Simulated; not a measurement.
**GeHCl (singlet): correlated methods under varied settings at a displaced geometry (v2)**

What do other methods and options give for GeHCl (singlet) at this geometry, and how long do they take?

Program: an electronic-structure code, Gaussian basis. Level of theory: the settings change from run to run. These are calculated values, not measurements.

15 further runs of the same task are left out: 8 that didn't finish, 7 set aside as unsound or not needed.

## Step 1: The system

The geometry is a PBE0/def2-TZVP stationary point (not a proven minimum) with its atoms shifted at random (size 0.100 Å). No spin-orbit coupling is included. The filled d shell of Ge may be among the frozen orbitals whatever the setting's name suggests; the logs give the count.

3 atoms, charge 0, spin multiplicity 1.

Atoms are counted from 1 here; the program's logs count them from 0.

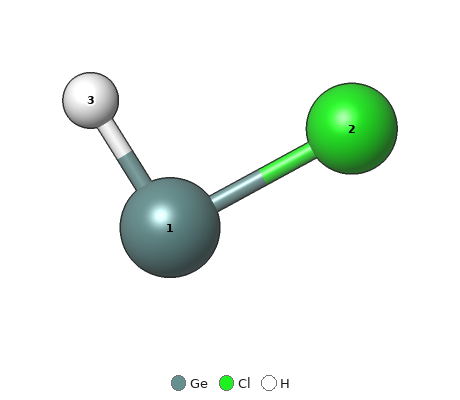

The structure; germanium teal, chlorine green, hydrogen white; atoms are numbered from 1 in the order of the file.

Coordinates:

```
Ge    0.0544   -0.0359    0.7040
Cl   -0.1105    0.0299   -1.4668
H    -0.0339    1.5339    0.8532
```

## Step 2: BCCD(T) on RHF/cc-pVDZ

File in.yaml:

```yaml
crystal:
  periodic: [false, false, false]
  atoms:
    - {symbol: Ge, position_ang: [0.054392, -0.035901, 0.704034]}
    - {symbol: Cl, position_ang: [-0.110482, 0.029949, -1.466758]}
    - {symbol: H, position_ang: [-0.033862, 1.533888, 0.853157]}
basis:
  gaussian: {orbitals: cc-pVDZ}
magnetization: {spin_polarized: false}
correlation: {method: bccd_t, electrons: all, diis_vectors: 2}
output: {forces: true}
```

On the command line:

```bash
$ dft run in.yaml --threads 1 --pin off --events-out ev --progress --plain --max-ram 2393MiB
```

Standard output, shortened:

```text
Functional definition: HF
  name "HF"
  cite "Fock, Z. Phys. 61, 126 (1930) doi:10.1007/BF01340294"
  parent pbe
[...]
565 factors; integrals over basis functions are off by at most 1.1e-3 eV
[...]
mean field -68992.71489008 eV, -2535.4355072688 hartree, gradient 1.4e-6 eV, S^2 0.000000; 0 other end points of the search recorded, 0 dependent functions left out; unrestricted orbitals would lower it
reference -68992.71489008 eV, -2535.4355072688 hartree; 25, 25 occupied and 25, 25 virtual orbitals, 565 factors
second order -6.59365588 eV of doubles, -0.00000000 eV of singles
cycle   1  -7.07493750 eV  change   -4.8e-1 eV  update   7.3e-2
[...]
cycle  14  -7.32706513 eV  change   -2.5e-6 eV  update   3.7e-6
perturbative correction -0.21723770 eV, -0.0079833381 hartree
[...]
Total energy: -69000.25919292 eV, -2535.7127552842 hartree
Atom 0 at     0.054392    -0.035901     0.704034 Å, force     0.038003    -0.193521     0.347979 eV/Å
Atom 1 at    -0.110482     0.029949    -1.466758 Å, force    -0.030361    -0.040258    -0.444506 eV/Å
Atom 2 at    -0.033862     1.533888     0.853157 Å, force    -0.007641     0.233780     0.096527 eV/Å
Dipole moment:     0.026948    -0.001245     0.362935 e Å
```

Wall time 13 s (1 thread of Arm Neoverse V2, shared host); peak memory 0.37 GiB.

From the report: correlation -7.5443 eV; largest double amplitude 0.07.

## Step 3: BCCD on UHF/6-31G

Edit in.yaml of step 2 so:

```diff
@@ -7,5 +7,5 @@
 basis:
-  gaussian: {orbitals: cc-pVDZ}
-magnetization: {spin_polarized: false}
-correlation: {method: bccd_t, electrons: all, diis_vectors: 2}
+  gaussian: {orbitals: 6-31G}
+magnetization: {spin_polarized: true, initial_magnetization: 0}
+correlation: {method: bccd, electrons: valence}
 output: {forces: true}
```

The command is unchanged.

Standard output, shortened:

```text
Functional definition: HF
  name "HF"
  cite "Fock, Z. Phys. 61, 126 (1930) doi:10.1007/BF01340294"
  parent pbe
[...]
423 factors; integrals over basis functions are off by at most 5.3e-4 eV
[...]
mean field -68983.01026577 eV, -2535.0788689035 hartree, gradient 1.7e-6 eV, S^2 0.000000; 3 other end points of the search recorded, 0 dependent functions left out
determinant -68983.01026577 eV, -2535.0788689035 hartree, with singles and doubles -68989.72171203 eV, -2535.3255100042 hartree
determinant -68981.01351770 eV, -2535.0054897651 hartree, with singles and doubles -68987.63321452 eV, -2535.2487591364 hartree
14 core orbitals not correlated: weight in the atoms' cores, before any rotation towards them, 1.000 or more for the frozen orbitals, at most 0.000 for the correlated occupied ones
reference -68983.01026577 eV, -2535.0788689035 hartree; 11, 11 occupied and 19, 19 virtual orbitals, 423 factors
second order -6.54399426 eV of doubles, -0.00000000 eV of singles
cycle   1  -6.69710309 eV  change    1.4e-2 eV  update   9.8e-3
[...]
cycle  11  -6.69145728 eV  change    5.1e-9 eV  update   7.8e-8
[...]
Total energy: -68989.70172306 eV, -2535.3247754230 hartree
Atom 0 at     0.054392    -0.035901     0.704034 Å, force     0.190491    -0.668411     2.001992 eV/Å
Atom 1 at    -0.110482     0.029949    -1.466758 Å, force    -0.158892     0.014066    -2.134228 eV/Å
Atom 2 at    -0.033862     1.533888     0.853157 Å, force    -0.031600     0.654345     0.132236 eV/Å
Dipole moment:     0.038965     0.046565     0.566104 e Å
```

It took 3.8 s on 1 thread of Arm Neoverse V2, shared host.

From the report: ⟨S²⟩ of the determinant 0.000 (pure singlet: 0.00); correlation -6.6915 eV; largest double amplitude 0.07.

## Step 4: BCCD on UHF/cc-pVDZ

Edit in.yaml of step 3 so:

```diff
@@ -7,5 +7,5 @@
 basis:
-  gaussian: {orbitals: 6-31G}
+  gaussian: {orbitals: cc-pVDZ}
 magnetization: {spin_polarized: true, initial_magnetization: 0}
-correlation: {method: bccd, electrons: valence}
+correlation: {method: bccd, electrons: valence, diis_vectors: 2}
 output: {forces: true}
```

Launched as before.

Standard output, shortened:

```text
Functional definition: HF
  name "HF"
  cite "Fock, Z. Phys. 61, 126 (1930) doi:10.1007/BF01340294"
  parent pbe
[...]
565 factors; integrals over basis functions are off by at most 1.1e-3 eV
[...]
mean field -68992.71519672 eV, -2535.4355185373 hartree, gradient 3.6e-6 eV, S^2 0.025138; 6 other end points of the search recorded, 0 dependent functions left out
determinant -68992.71519672 eV, -2535.4355185373 hartree, with singles and doubles -68999.67867427 eV, -2535.6914216174 hartree
determinant -68990.68679315 eV, -2535.3609760812 hartree, with singles and doubles -68997.41247297 eV, -2535.6081402556 hartree
14 core orbitals not correlated: weight in the atoms' cores, before any rotation towards them, 1.000 or more for the frozen orbitals, at most 0.000 for the correlated occupied ones
reference -68992.71519672 eV, -2535.4355185373 hartree; 11, 11 occupied and 25, 25 virtual orbitals, 565 factors
second order -6.15802060 eV of doubles, -0.00000000 eV of singles
cycle   1  -6.95877351 eV  change    4.7e-3 eV  update   9.1e-3
[...]
cycle  32  -6.95750270 eV  change    6.2e-9 eV  update   4.2e-8
[...]
Total energy: -68999.67269942 eV, -2535.6912020457 hartree
Atom 0 at     0.054392    -0.035901     0.704034 Å, force     0.036407    -0.171740     0.345039 eV/Å
Atom 1 at    -0.110482     0.029949    -1.466758 Å, force    -0.029932    -0.039433    -0.438005 eV/Å
Atom 2 at    -0.033862     1.533888     0.853157 Å, force    -0.006475     0.211173     0.092966 eV/Å
Dipole moment:     0.028995    -0.000774     0.390996 e Å
```

Run time: 11 s. Hardware: 1 thread of Arm Neoverse V2, shared host.

From the report: ⟨S²⟩ of the determinant 0.025 (pure singlet: 0.00); correlation -6.9575 eV; largest double amplitude 0.07.

## Step 5: CCSDT on UHF/cc-pVDZ

Edit in.yaml of step 4 so:

```diff
@@ -9,3 +9,5 @@
 magnetization: {spin_polarized: true, initial_magnetization: 0}
-correlation: {method: bccd, electrons: valence, diis_vectors: 2}
-output: {forces: true}
+hamiltonian: {pseudopotentials: {relativity: none}}
+correlation: {method: ccsdt, electrons: outside_noble_gas}
+accuracy: high
+scf: {lower_state_search: off}
```

The command is unchanged.

Standard output, shortened:

```text
Functional definition: HF
  name "HF"
  cite "Fock, Z. Phys. 61, 126 (1930) doi:10.1007/BF01340294"
  parent pbe
[...]
1029 factors; integrals over basis functions are off by at most 4.4e-9 eV
[...]
mean field -68992.71507945 eV, -2535.4355142278 hartree, gradient 8.9e-9 eV, S^2 0.000000; 0 other end points of the search recorded, 0 dependent functions left out
19 core orbitals not correlated: weight in the atoms' cores, before any rotation towards them, 0.999 or more for the frozen orbitals, at most 0.001 for the correlated occupied ones
reference -68992.71507945 eV, -2535.4355142278 hartree; 6, 6 occupied and 25, 25 virtual orbitals, 1029 factors
second order -5.71033054 eV of doubles, -0.00000000 eV of singles
cycle   1  -6.26354927 eV  change   -5.5e-1 eV  update   7.9e-2
[...]
cycle  25  -6.68473333 eV  change  -3.7e-11 eV  update  5.5e-10
Total energy: -68999.39981277 eV, -2535.6811736465 hartree
Checks for a lower state left out: stability, starts, cluster_reference, orbital_swaps, neighbouring_geometries, increment
```

Wall time 8 s (1 thread of Arm Neoverse V2, shared host).

From the report: ⟨S²⟩ of the determinant 0.000 (pure singlet: 0.00); correlation -6.6847 eV; T1 0.016; largest double amplitude 0.08.

## Step 6: CCSDT on UHF/def2-SVP

Edit in.yaml of step 5 so:

```diff
@@ -7,7 +7,5 @@
 basis:
-  gaussian: {orbitals: cc-pVDZ}
+  gaussian: {orbitals: def2-SVP}
 magnetization: {spin_polarized: true, initial_magnetization: 0}
-hamiltonian: {pseudopotentials: {relativity: none}}
 correlation: {method: ccsdt, electrons: outside_noble_gas}
 accuracy: high
-scf: {lower_state_search: off}
```

Same command.

Standard output, shortened:

```text
Functional definition: HF
  name "HF"
  cite "Fock, Z. Phys. 61, 126 (1930) doi:10.1007/BF01340294"
  parent pbe
[...]
984 factors; integrals over basis functions are off by at most 4.3e-9 eV
[...]
mean field -68982.29539375 eV, -2535.0525978412 hartree, gradient 2.1e-8 eV, S^2 0.023998; 6 other end points of the search recorded, 0 dependent functions left out
determinant -68982.29539375 eV, -2535.0525978412 hartree, with singles and doubles -68988.78330251 eV, -2535.2910240905 hartree
determinant -68980.26325101 eV, -2534.9779179730 hartree, with singles and doubles -68986.52108306 eV, -2535.2078890590 hartree
determinant -68982.29511583 eV, -2535.0525876277 hartree, with singles and doubles -68988.78790700 eV, -2535.2911933023 hartree
determinant -68982.29539375 eV, -2535.0525978412 hartree, with singles and doubles -68988.78713350 eV, -2535.2911648769 hartree
determinant -68982.29511583 eV, -2535.0525876277 hartree, with singles and doubles -68988.78779002 eV, -2535.2911890032 hartree
19 core orbitals not correlated: weight in the atoms' cores, before any rotation towards them, 0.999 or more for the frozen orbitals, at most 0.001 for the correlated occupied ones
reference -68982.29511583 eV, -2535.0525876277 hartree; 6, 6 occupied and 30, 30 virtual orbitals, 984 factors
second order -5.68519549 eV of doubles, -0.00000000 eV of singles
cycle   1  -6.23991123 eV  change   -5.5e-1 eV  update   8.0e-2
[...]
cycle  25  -6.67218559 eV  change   1.2e-10 eV  update  8.5e-10
Total energy: -68988.96730142 eV, -2535.2977859256 hartree
```

Run time: 17 s. Hardware: 1 thread of Arm Neoverse V2, shared host; peak memory 0.28 GiB.

From the report: ⟨S²⟩ of the determinant 0.000 (pure singlet: 0.00); correlation -6.6722 eV; T1 0.017; largest double amplitude 0.08.

## Step 7: The runs in one table

| level | correlated | functions | energy (eV) | time |
| --- | --- | --- | --- | --- |
| BCCD(T) on RHF/cc-pVDZ | all | 50 | -69000.2592 | 13 s |
| BCCD on UHF/6-31G | valence | 44 | -68989.7017 | 3.8 s |
| BCCD on UHF/cc-pVDZ | valence | 50 | -68999.6727 | 11 s |
| CCSDT on UHF/cc-pVDZ | outside noble gas | 50 | -68999.3998 | 8 s |
| CCSDT on UHF/def2-SVP | outside noble gas | 55 | -68988.9673 | 17 s |

## Step 8: Results

| quantity | value |
| --- | --- |
| runs | 5 |
| quickest | BCCD on UHF/6-31G, 3.8 s |
| slowest | CCSDT on UHF/def2-SVP, 17 s |

**Reading.** Total energies in different bases, with other cores or another treatment of relativity can't be set against each other. CCSDT on UHF/def2-SVP took 4 times as long as BCCD on UHF/6-31G; the jobs differ in more than the method.
